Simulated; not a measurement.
## Single-point calculation of MoTe2

- system: MoTe2 (12 atoms in the cell)
- method: DFT PBE, scalar-relativistic, plane waves, PAW, PAW set soft_1, no spin polarisation

The structure derives from a Materials Project entry. Figures and captions count atoms from 1; the log counts them from 0 in places.

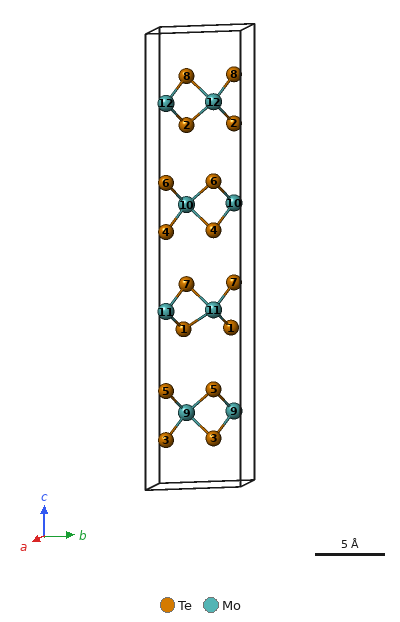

Fig. 1: The input geometry (ball-and-stick view of the 1 × 2 repeat of the cell, with the vacuum cut short, seen slightly off an axis; atoms are numbered from 1 in the order of the input). Near neighbours in the crystal (not all of them lie inside the picture): Te has 3 Mo at 2.26 to 2.87 Å; Mo has 6 Te at 2.26 to 2.87 Å.

Results in brief

```tsv
quantity	value
outcome	converged
space group (tolerance 0.01 Å)	P1 (1)
electrons treated	184
free energy	−75666.2003 eV
Fermi energy	7.323 eV
gap on the k-point mesh	0.53 eV
pressure	2.47 GPa
largest force (length of the vector)	9.127 eV/Å
hardware	4 threads of Arm Neoverse V1, 24 GiB of memory available, shared host
wall time	1.9 min (CPU time 7.6 min)
peak memory	2 GiB
```

Warnings of the run: the exchange-correlation potential is rough where the density is thin.

Input file
```yaml
crystal:
  lattice:
    - [3.5563112411, 0.0, 0.0]
    - [-1.7781556205, 3.0798558785, 0.0]
    - [0.0, 0.0, 40.0349652634]
  atoms:
    - { symbol: Te, position: [0.1911662339, 0.5625931267, 0.8647565754] }
    - { symbol: Te, position: [0.3333333333, 0.6666666667, 0.2420197078] }
    - { symbol: Te, position: [0.6666666667, 0.3333333333, 0.6676673587] }
    - { symbol: Te, position: [0.6666666667, 0.3333333333, 0.0505734308] }
    - { symbol: Te, position: [0.6666666667, 0.3333333333, 0.7579802922] }
    - { symbol: Te, position: [0.6666666667, 0.3333333333, 0.1409059748] }
    - { symbol: Te, position: [0.3333333333, 0.6666666667, 0.9494265692] }
    - { symbol: Te, position: [0.3333333333, 0.6666666667, 0.3323326413] }
    - { symbol: Mo, position: [0.3333333333, 0.6666666667, 0.7128089164] }
    - { symbol: Mo, position: [0.3333333333, 0.6666666667, 0.095739824] }
    - { symbol: Mo, position: [0.6666666667, 0.3333333333, 0.904260176] }
    - { symbol: Mo, position: [0.6666666667, 0.3333333333, 0.2871910836] }
basis:
  ecutwfc: 420
kpoints:
  mp_grid: { grid: [9, 9, 1] }
hamiltonian:
  xc: pbe
  pseudopotentials: { kind: paw, paw: { folder: soft_1 } }
scf:
  occupations: { method: gaussian, width: 0.05 }
output:
  forces: true
  stress: true
  eigenvalues: true
  write_density: true
  write_potential: true
  elf: true
  volumetric_format: npy
```

Launch command:
```bash
dft run input.yaml --threads 4 --pin off --max-ram 8192MiB --backend cpu --events-out ev --progress --plain --runs-dir out
```

The program's output
```
Engine: dft, aarch64-unknown-linux-gnu
Pseudopotentials: kind: paw
Pseudopotential: Te, paw, valence charge 16, recommended cutoff 420 eV (normal), [file]
Pseudopotential: Mo, paw, valence charge 14, recommended cutoff 420 eV (normal), [file]
Functional definition: PBE
  parameter kappa = 0.804
  parameter beta = 0.06672455060314922
  exchange = pbe_x(kappa = kappa, mu = beta*pi^2/3)
  correlation = pbe_c(beta = beta)
Crystal: 12 atoms, lattice volume = 438.500 Å³
Basis set: ecut = 420 eV, 8455 PW (Γ), exchange–correlation on 48×48×540 points (8 copies of the dense FFT grid, shifted against one another)
Bands: 111, of which v1, the nominal top of the filled ones, is band 92 counted from 1 (91 counted from 0)
Symmetry: 1 space group operations
Space group: P1 (ITA 1), of the structure as read, at distance tolerance 7.6e-5 Å
k-points: 41 of 81 (time reversal used)
Non-local potential: Te, projectors of the file, l = 0: 2, l = 1: 2, l = 2: 2, l = 3: 1
Non-local potential: Mo, projectors of the file, l = 0: 3, l = 1: 2, l = 2: 2, l = 3: 1
PAW form: soft (Blöchl's): semilocal exchange-correlation on the pseudo side does not see the compensation charge
PAW one-centre angular grid: Te, 590 points (default); XC on 64 Gauss nodes
PAW one-centre angular grid: Mo, 590 points (default); XC on 64 Gauss nodes
Initial density: superposition of atomic densities (neutral atoms: chi_scale 0, normalization atom)
Initial wavefunctions: pseudopotential atomic-orbital guess
Functional: x = pbe(κ = 0.804, μ = 0.2195149727645171), c = pbe(β = 0.06672455060314922)
SCF iter   1: F=—  HF=-75668.648402 eV  |F-HF|=—  |Δ(HF+E_count)|=         —  Δρ=4.08e-2  dr2=9.87e0  ethr=3.10e-3  ⟨swp⟩=7.9  Hψ=18782  notcnv=0  defer=14
preconditioner: auto → Resta (q_TF=auto, 2.361 Å⁻¹)  ε∞=5.0  [insulator: Δε(μ)=0.505 eV  Ē_g=7.500 eV  σ=0.050 eV  W_gap=1.00  n_scr=120 (ndim 8)  ℏωp=15.0 eV  f_vac=0.283  D(μ)=0.00/eV (n_scr^D=0)  ε∞_Penn≈5.0  vacuum switching on, ρ_ref=4.1e-3 e/Å³]
SCF iter   2: F=—  HF=-75666.941850 eV  |F-HF|=—  |Δ(HF+E_count)|=    1.71e0  Δρ=1.81e-2  dr2=5.54e0  ethr=3.10e-3  ⟨swp⟩=3.0  Hψ=7770  notcnv=0  defer=500
SCF iter   3: F=—  HF=-75666.388026 eV  |F-HF|=—  |Δ(HF+E_count)|=   5.54e-1  Δρ=1.25e-2  dr2=8.30e-1  ethr=3.01e-3  ⟨swp⟩=2.4  Hψ=5645  notcnv=0  defer=493
SCF iter   4: F=—  HF=-75666.220776 eV  |F-HF|=—  |Δ(HF+E_count)|=   1.67e-1  Δρ=4.16e-3  dr2=1.35e-1  ethr=4.51e-4  ⟨swp⟩=2.3  Hψ=6353  notcnv=0  defer=508
SCF iter   5: F=—  HF=-75666.200452 eV  |F-HF|=—  |Δ(HF+E_count)|=   2.03e-2  Δρ=1.38e-3  dr2=2.81e-2  ethr=7.33e-5  ⟨swp⟩=2.7  Hψ=6533  notcnv=0  defer=513
SCF iter   6: F=—  HF=-75666.199222 eV  |F-HF|=—  |Δ(HF+E_count)|=   1.23e-3  Δρ=5.37e-4  dr2=2.96e-3  ethr=1.52e-5  ⟨swp⟩=2.1  Hψ=6087  notcnv=0  defer=502
SCF iter   7: F=—  HF=-75666.200123 eV  |F-HF|=—  |Δ(HF+E_count)|=   9.01e-4  Δρ=4.18e-4  dr2=3.11e-3  ethr=1.61e-6  ⟨swp⟩=2.4  Hψ=6027  notcnv=0  defer=503
SCF iter   8: F=—  HF=-75666.200139 eV  |F-HF|=—  |Δ(HF+E_count)|=   1.57e-5  Δρ=1.20e-4  dr2=2.30e-4  ethr=1.61e-6  ⟨swp⟩=2.0  Hψ=5184  notcnv=0  defer=503
SCF iter   9: F=—  HF=-75666.200179 eV  |F-HF|=—  |Δ(HF+E_count)|=   4.02e-5  Δρ=6.33e-5  dr2=4.96e-5  ethr=1.25e-7  ⟨swp⟩=2.1  Hψ=5266  notcnv=0  defer=503
SCF iter  10: F=—  HF=-75666.200313 eV  |F-HF|=—  |Δ(HF+E_count)|=   1.33e-4  Δρ=2.87e-5  dr2=9.03e-6  ethr=2.70e-8  ⟨swp⟩=2.2  Hψ=5440  notcnv=0  defer=503
SCF iter  11: F=—  HF=-75666.200318 eV  |F-HF|=—  |Δ(HF+E_count)|=   5.60e-6  Δρ=3.06e-5  dr2=1.29e-5  ethr=4.91e-9  ⟨swp⟩=2.7  Hψ=6111  notcnv=0  defer=503
SCF iter  12: F=—  HF=-75666.200318 eV  |F-HF|=—  |Δ(HF+E_count)|=   7.41e-7  Δρ=1.19e-5  dr2=1.65e-6  ethr=4.91e-9  ⟨swp⟩=2.0  Hψ=5083  notcnv=0  defer=503
SCF iter  13: F=—  HF=-75666.200318 eV  |F-HF|=—  |Δ(HF+E_count)|=   2.86e-7  Δρ=5.59e-6  dr2=1.99e-7  ethr=8.98e-10  ⟨swp⟩=2.3  Hψ=5173  notcnv=0  defer=503
SCF iter  14: F=-75666.200318 eV  HF=-75666.200318 eV  |F-HF|=7.54e-9  |Δ(HF+E_count)|=   1.80e-7  Δρ=2.29e-6  dr2=4.96e-8  ethr=5.43e-11  ⟨swp⟩=20.0  Hψ=37829  notcnv=0
SCF 1 converged in 14 iterations: F = -75666.200318 eV  dr2 = 4.96e-8
  greatest PAW one-centre occupation: 0.999 electrons in one spin orbital (limit 2), on the Mo atom at site 10 (counted from 0), in its partial waves of l = 0
```

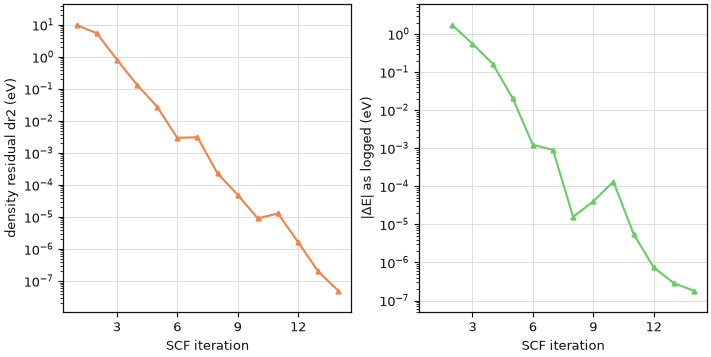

Fig. 2: Convergence of the self-consistent field: density residual dr2 and size of the energy change against the SCF iteration. The residual falls almost steadily, with no more than small rises.

```
WARN: The output density's exchange-correlation potential varies sharply where the density is thin. Do not read a vacuum level from v_tot or v_xc, or from such a field of the output density. On a cell that repeats whose density bears no net charge and no dipole along the vacuum's axis use v_es (v_loc + v_h of the components); under efield.dipole_correction with no amplitude use v_es + v_field, which holds any external_charges[].barrier, or the levels of the report's work_function block, which leave it out; under a non-zero efield.amplitude the vacuum is tilted and has no level; on a cell that repeats and bears such a dipole with no correction it is tilted too, and efield.dipole_correction with no amplitude gives each side of its ramp a level where efield: is served; in a cell that repeats whose density bears a net charge (total_charge, or a fill off its count) it is curved and has none; of a slab under crystal.periodic whose density bears no net charge use v_es, which has a level on each side, short of where the two are joined; of another it falls or rises all the way out and has none; of a slab beside external_charges read slab_vacuum_level instead, which it has where they leave it neutral. The grid or the basis barely resolves most such structure, and the values can differ between equally converged runs; as a rule a tighter scf.convergence.dr2_threshold does not remove it. Where the density itself ripples (under the LDA too) a higher basis.ecutwfc lessens it. The files hold the spikes' plane waves up to the density's cutoff. Files: v_tot_of_output_density and the like, and their columns of v_z.tsv (output.write_potential); v_xc_of_output_density and the like, and their columns of v_comp_z.tsv (output.write_potential_components). Measured: with its Gaussian average of σ = 0.25 Å subtracted twice, the exchange-correlation potential is over 0.1 eV at 237 of the grid points where the equally averaged density (valence and model cores) is under 1e-3 e/Å³, and 0.284 eV at the most among them, at an averaged density of 8.8e-8 e/Å³. See output.write_potential in the manual, Limitations
SCF converged after 14 iterations
Free energy (F): -75666.200318 eV
Harris-Foulkes:  -75666.200318 eV  (|F-HF|=7.54e-9)
Internal energy: -75666.200318 eV  (E = F + TS)
E sigma→0 (E₀):  -75666.200318 eV
Fermi energy:    7.322670 eV
--- Per-component energies (eV) ---
  E_band       = -3291.380093
  E_kinetic    = 3073.372814
  E_local      = -135744.403304  (includes V_loc(G=0)·N_el)
  E_nonlocal   = 1131.950411
  E_hartree    = 66880.169391
  E_xc         = -1683.707004
  E_vxc        = -1693.335739  (∫ρ·V_xc dr)
  E_paw        = -50225.753876  (= ΣΔE_a)
  E_vpaw       = -3819.317994  (= ΣTr[D̂ρ^β])
  E_aug_tail   = 0.000904  (compensation charges beyond the density's cutoff)
  E_ewald      = 40902.170347
  E_smearing   = -0.000000  (= −TS)
  E_closure    = 0.000000  (closes the sum)
  Σ components = -75666.200318   (vs F -75666.200318, Δ=0.00e0)
--- Forces (eV/Å), atoms counted from 1 ---
  atom   1  Te     5.29164526     3.39012873    -6.61874596
  atom   2  Te    -0.00000317    -0.00000177     0.00154105
  atom   3  Te     0.00016318     0.00012822     0.00145526
  atom   4  Te     0.00036633     0.00017569     0.00122459
  atom   5  Te    -0.00264603    -0.00261212     0.00178152
  atom   6  Te    -0.00022604    -0.00027782     0.00184592
  atom   7  Te    -0.09185355     0.07347230     0.48711149
  atom   8  Te     0.00000364     0.00000389     0.00137738
  atom   9  Mo    -0.00179585    -0.00177803     0.00008690
  atom  10  Mo     0.00029195     0.00078207    -0.00321808
  atom  11  Mo    -5.19593035    -3.46000966     6.12853023
  atom  12  Mo    -0.00000037    -0.00000430    -0.00302737
  max |Σ_I F_I| component: 3.71e-5 eV/Å
--- Stress (GPa, compression-positive) ---
        2.699489       0.977423      -3.107524
        0.977423       0.573495      -1.898731
       -3.107524      -1.898731       4.136169
  P = ⅓ Tr σ = 2.4697 GPa (24.697 kbar)
--- Band table (eV; the first three rows and the last of 41) ---
  k-point 0: bands = ["-53.9205", "-53.8948", "-53.8048", "-53.6798", "-29.9984", "-29.8270", "-29.8199", "-29.8103", "-29.7836", "-29.7591", "-29.7580", "-29.7433", "-29.7370", "-29.7369", "-29.7264", "-29.7264", "-29.7230", "-29.7094", "-29.7094", "-29.7068", "-29.6979", "-29.6979", "-29.6700", "-29.6699", "-29.6591", "-29.6591", "-29.6468", "-29.6420", "-29.6420", "-29.6377", "-29.6292", "-29.6292", "-29.6188", "-29.6069", "-29.4930", "-29.4929", "-29.4827", "-29.4826", "-29.4249", "-29.4247", "-29.4143", "-29.4142", "-29.4011", "-29.3924", "-28.0591", "-28.0333", "-27.9605", "-27.9341", "-27.9340", "-27.9084", "-27.9084", "-27.8371", "-27.8207", "-27.8184", "-27.6935", "-27.6930", "-6.0625", "-5.7752", "-5.7212", "-5.5176", "-4.8775", "-4.8065", "-4.7645", "-4.5862", "1.5095", "1.7430", "2.0079", "2.1202", "4.3095", "4.4304", "4.6128", "5.0444", "5.1351", "5.1351", "5.1605", "5.1605", "5.2350", "5.3533", "5.3758", "5.3759", "5.7572", "5.9006", "5.9006", "5.9266", "5.9266", "6.1416", "6.1418", "6.2238", "6.3235", "6.4886", "6.6033", "7.0368", "9.0073", "9.6608", "9.8017", "9.8033", "9.8360", "9.8362", "10.0495", "10.0497", "10.0668", "10.0680", "10.1132", "10.1134", "10.3189", "10.3198", "10.4886", "10.8114", "11.1042", "11.3409", "12.1835"]
  k-point 1: bands = ["-53.9196", "-53.8939", "-53.8039", "-53.6789", "-29.9990", "-29.8256", "-29.8190", "-29.8098", "-29.7830", "-29.7606", "-29.7581", "-29.7425", "-29.7359", "-29.7344", "-29.7280", "-29.7243", "-29.7242", "-29.7085", "-29.7069", "-29.7056", "-29.6993", "-29.6957", "-29.6709", "-29.6705", "-29.6621", "-29.6594", "-29.6459", "-29.6429", "-29.6427", "-29.6365", "-29.6319", "-29.6295", "-29.6178", "-29.6058", "-29.4918", "-29.4904", "-29.4844", "-29.4805", "-29.4258", "-29.4252", "-29.4172", "-29.4145", "-29.4001", "-29.3912", "-28.0518", "-28.0260", "-27.9534", "-27.9487", "-27.9368", "-27.9231", "-27.9111", "-27.8435", "-27.8324", "-27.8111", "-27.7078", "-27.6961", "-5.8998", "-5.6104", "-5.5567", "-5.3529", "-4.7616", "-4.6934", "-4.6525", "-4.4717", "1.6746", "1.9201", "2.1860", "2.2986", "4.0589", "4.2709", "4.4899", "4.7633", "4.7930", "4.8580", "4.9909", "5.0083", "5.1440", "5.2700", "5.2956", "5.4131", "5.5109", "5.6865", "5.7129", "5.9108", "5.9278", "5.9819", "6.1773", "6.2219", "6.3790", "6.4952", "6.5428", "7.0601", "8.6257", "9.2251", "9.2453", "9.2581", "9.3352", "9.3643", "9.4654", "9.5198", "9.7199", "9.7748", "9.9061", "9.9420", "9.9798", "9.9817", "10.1853", "10.7518", "11.3416", "11.5906", "12.5908"]
  k-point 2: bands = ["-53.9173", "-53.8916", "-53.8015", "-53.6766", "-30.0010", "-29.8233", "-29.8174", "-29.8069", "-29.7807", "-29.7637", "-29.7586", "-29.7409", "-29.7342", "-29.7315", "-29.7281", "-29.7273", "-29.7187", "-29.7076", "-29.7025", "-29.7022", "-29.7006", "-29.6902", "-29.6733", "-29.6720", "-29.6685", "-29.6599", "-29.6451", "-29.6450", "-29.6436", "-29.6375", "-29.6335", "-29.6301", "-29.6155", "-29.6028", "-29.4893", "-29.4888", "-29.4840", "-29.4750", "-29.4282", "-29.4262", "-29.4242", "-29.4150", "-29.3979", "-29.3881", "-28.0336", "-28.0077", "-27.9857", "-27.9601", "-27.9436", "-27.9372", "-27.9179", "-27.8758", "-27.8441", "-27.7928", "-27.7448", "-27.7029", "-5.4451", "-5.1455", "-5.0934", "-4.8888", "-4.4363", "-4.3765", "-4.3384", "-4.1506", "2.0625", "2.3657", "2.6214", "2.7402", "3.3374", "3.8115", "3.8499", "3.8903", "4.0257", "4.0988", "4.2124", "4.3409", "4.6646", "5.2242", "5.2517", "5.3905", "5.4663", "5.5550", "5.6325", "5.6593", "5.6744", "5.8741", "5.9289", "5.9772", "6.0948", "6.1803", "6.3185", "6.7876", "8.2550", "8.3796", "8.5255", "8.6087", "8.8538", "8.8879", "9.0428", "9.0717", "9.1050", "9.1831", "9.2477", "9.3072", "10.1594", "10.2330", "10.4245", "10.8055", "11.8768", "12.1048", "12.8443"]
  k-point 40: bands = ["-53.9133", "-53.8876", "-53.7971", "-53.6726", "-30.0025", "-29.8198", "-29.8055", "-29.7939", "-29.7808", "-29.7702", "-29.7660", "-29.7415", "-29.7366", "-29.7305", "-29.7262", "-29.7183", "-29.7138", "-29.7115", "-29.6979", "-29.6975", "-29.6909", "-29.6828", "-29.6802", "-29.6779", "-29.6694", "-29.6615", "-29.6522", "-29.6497", "-29.6405", "-29.6396", "-29.6319", "-29.6283", "-29.6122", "-29.5978", "-29.4974", "-29.4824", "-29.4742", "-29.4679", "-29.4351", "-29.4330", "-29.4246", "-29.4165", "-29.3949", "-29.3829", "-28.0417", "-28.0161", "-28.0075", "-28.0028", "-27.9769", "-27.9619", "-27.9362", "-27.8634", "-27.8485", "-27.8011", "-27.7620", "-27.7209", "-4.3320", "-4.0973", "-4.0553", "-3.9038", "-3.8440", "-3.6989", "-3.6542", "-3.4478", "1.7312", "2.0167", "2.0698", "2.2737", "2.6550", "2.7181", "2.7540", "2.9678", "3.3790", "3.5100", "3.5943", "3.7199", "4.1206", "4.2980", "4.3700", "4.5631", "4.8301", "5.2386", "5.2769", "5.3357", "5.3947", "5.4248", "5.5023", "5.6147", "6.2306", "6.3884", "6.4204", "6.6342", "7.9607", "8.0779", "8.2131", "8.3219", "8.4177", "8.4423", "8.4731", "8.6562", "9.2663", "9.4850", "9.5644", "9.7325", "10.0576", "10.3398", "10.4381", "10.7955", "11.6626", "11.8982", "12.0118"]
```

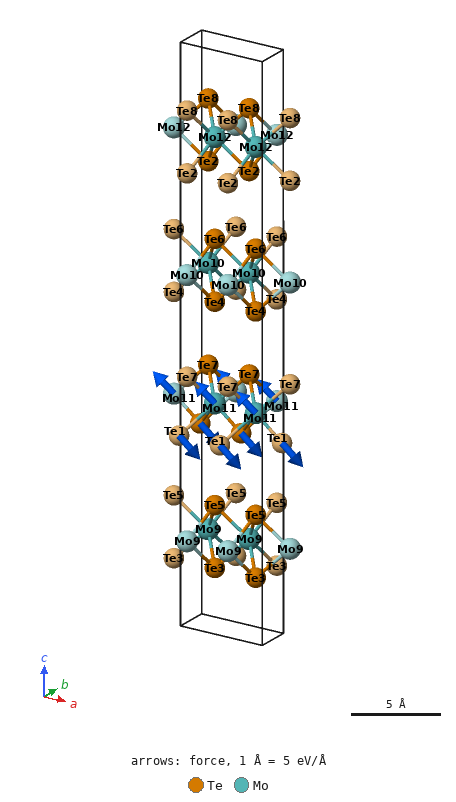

Fig. 3: Forces on the atoms as blue arrows (ball-and-stick view of the 2 × 1 repeat of the cell, with the vacuum cut short, seen slightly off an axis; neighbours outside the cell are drawn fainter; atoms are numbered from 1 in the order of the input); the smallest are left out. The largest act on Te1 (9.13 eV/Å); Mo11 (8.75 eV/Å). The geometry is not a stationary point of this energy.

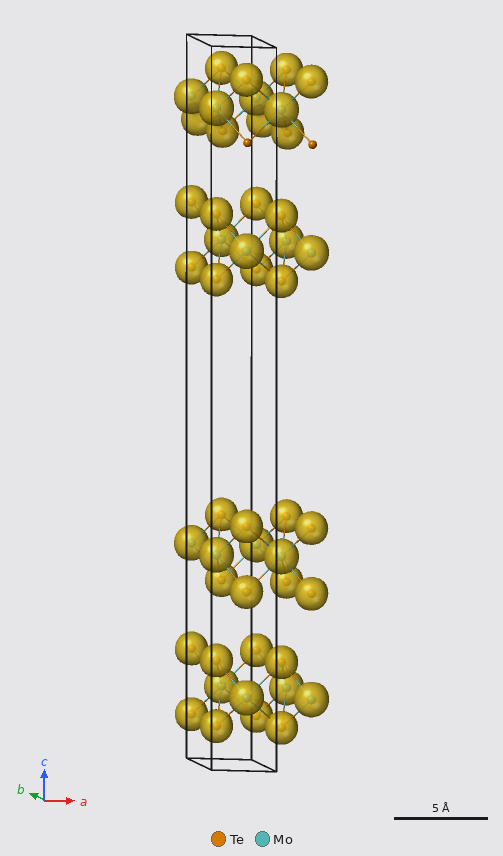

Fig. 4: Isosurface of the valence charge density (pseudo) at 0.8 e/Å³ (yellow), seen slightly off an axis. Sticks mark near contacts. The outline is the cell set on symmetry axes. At this value the density breaks into separate islands; it holds about 70 % of the electrons treated as valence (semicore included). On the grid the lowest density along these lines, outside the cores, is 0.95 e/Å³ (Te–Mo, 2.26 Å). In a PAW calculation such maps are meaningful between the atoms, not at the nuclei.

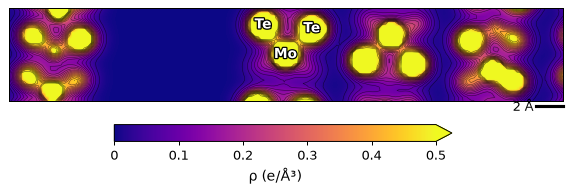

Fig. 5: Valence electron density on the (111) plane of the conventional cell. The density dies away to nearly zero in the voids.
